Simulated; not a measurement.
# MgO: states at the band edges and the Seebeck coefficient

Periclase (MgO) in the cubic space group Fm3̄m, with a = 4.217 Å. Bands from the unnamed code (PBEsol, 24 × 24 × 24 k-points) were interpolated to a fine mesh. The curves assume rigid bands and one relaxation time τ for all carriers. The conduction bands were shifted up by 3.23 eV, to a gap of 7.83 eV. The cell is the measured one.

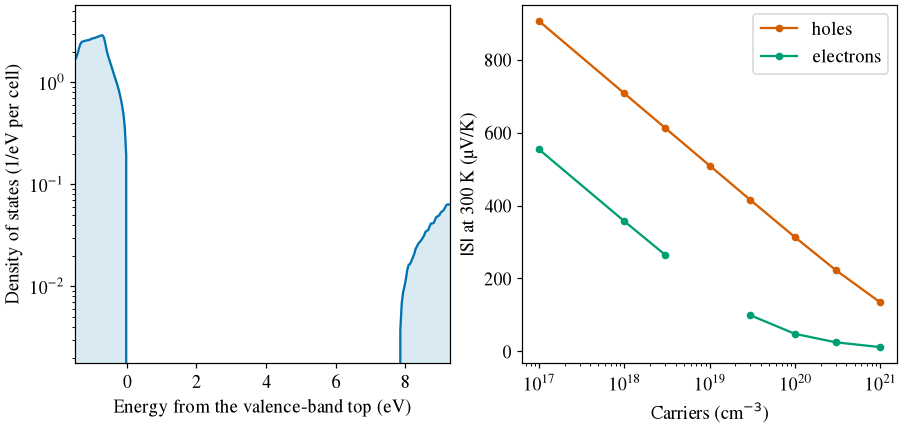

Within 0.3 eV of the edges of the gap the cell has 0.18 states below and 0.0031 above, both spins counted. Where an edge holds more states, the same number of carriers leaves the Fermi level further out of the band, so |S| is larger for holes: 313 against 48 µV/K for electrons at 10²⁰ cm⁻³. A crystal with so wide a gap can hardly be doped like this; the curves show what its bands alone would give. Points that the mesh of k-points doesn't resolve are missing.

Values given without a source come from calculations.

Measured cost of this study's runs, whether or not they are used above (PBEsol, MgO, 2 atoms), all on 4 threads of Arm Neoverse V2, shared host:

| program | run | k-mesh | cutoff | dense mesh | runs | wall time |
| --- | --- | --- | --- | --- | --- | --- |
| unnamed code | SCF | 8×8×8 | 420 eV | – | 1 | 0.75 s |
| unnamed code | SCF | 10×10×10 | 420 eV | – | 1 | 0.38 s |
| unnamed code | SCF, dense-mesh levels and bands, from a saved state | 10×10×10 | 420 eV | 24×24×24 | 1 | 1.3 s |
| unnamed code | SCF and states at listed k-points, from a saved state | 10×10×10 | 420 eV | – | 1 | 0.62 s |
| BoltzTraP2 | BoltzTraP2 interpolation and integration | – | – | 24×24×24 | 1 | 8.5 s |
| unnamed code | SCF and states at listed k-points | 8×8×8 | 420 eV | – | 6 | 0.38 to 0.54 s each |
| unnamed code | DFPT phonons | 10×10×10 | 420 eV | – | 1 | 2.5 s |
